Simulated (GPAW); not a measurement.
# The Si K edge of SiC

Moissanite 3C (SiC) in the cubic space group F4̄3m, with a = 4.358 Å. The absorbing Si atom has four C at 1.89 Å as nearest neighbours. GPAW gave the spectrum, with PBE and dipole transitions into the empty bands. One of the 16 atoms of the repeated cell carries a full core hole. The lines are broadened by a Gaussian of 0.9 eV full width that widens to 3.5 eV at 25 eV.

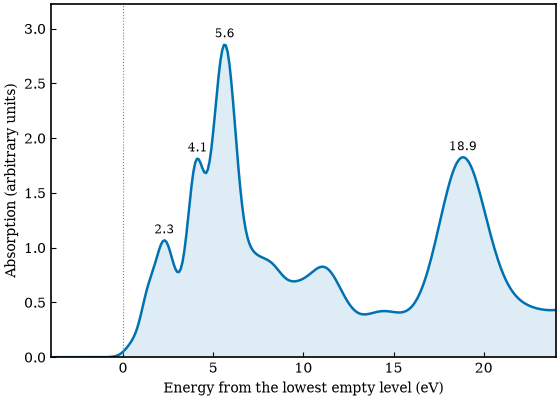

The strongest maximum lies 5.6 eV above the lowest empty level, with others at 2.3 eV, 4.1 eV, 11.1 eV and 18.9 eV (37 %, 64 %, 29 % and 64 % of its height). Only 6.2 Å part a hole from its images, so a larger cell could change the shape somewhat. Part of the fall towards the end of the range may be lost weight, since the method's partial waves grow incomplete there.

Unless a measurement is named, the values are calculated.

Wall times of the underlying runs (GPAW, PBE, SiC, cutoff 430 eV), all on 4 MPI ranks of Arm Neoverse V1, shared host:

| run | atoms | k-mesh | spectrum's k-mesh | empty bands | core hole | wall time |
| --- | --- | --- | --- | --- | --- | --- |
| SCF | 2 | 10×10×10 | – | – | – | 3.6 s |
| core-level spectrum | 16 | 4×4×4 | 5×5×5 | 101 | FCH | 42 s |
